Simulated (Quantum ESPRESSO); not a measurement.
# Band structure of RbBr

RbBr (space group Fm3̄m, No. 225); a = 6.854 Å. The bands below were taken from a PBE calculation with spin–orbit coupling by Quantum ESPRESSO (a plane-wave cutoff of 626 eV and 8 × 8 × 8 k-points). Zero is the top of the valence band.

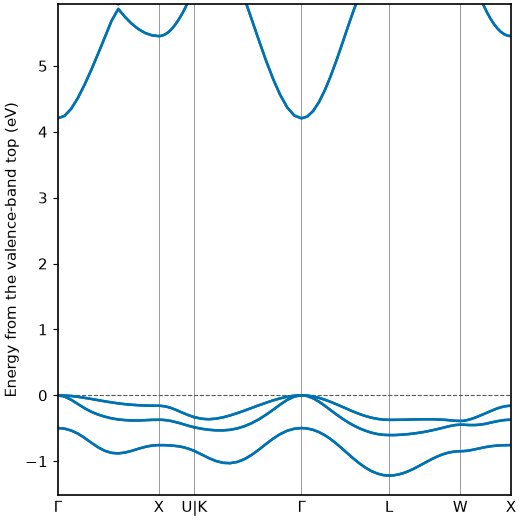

**Where on the path does the valence band peak?** At Γ.

**Where is the bottom of the conduction band?** At Γ.

**Is the gap on this path direct, and how large is it?** Direct, 4.20 eV.

Gaps from PBE tend to fall short of measured ones, often by a third or more.

Measured cost of this study's runs, whether or not they are used above (Quantum ESPRESSO's pw.x, PBE, spin-orbit, RbBr, 2 atoms, cutoff 625.9 eV), all on 4 MPI ranks of AMD EPYC 9B45 (Zen 5), shared host:

| run | k-mesh | wall time |
| --- | --- | --- |
| SCF | 8×8×8 | 9.7 s |
| bands at fixed density | – | 26 s |

Each time is that of one step. Some steps read the files of earlier runs, which need not all be listed here.

[This study's Quantum ESPRESSO runs used version 7.5.]
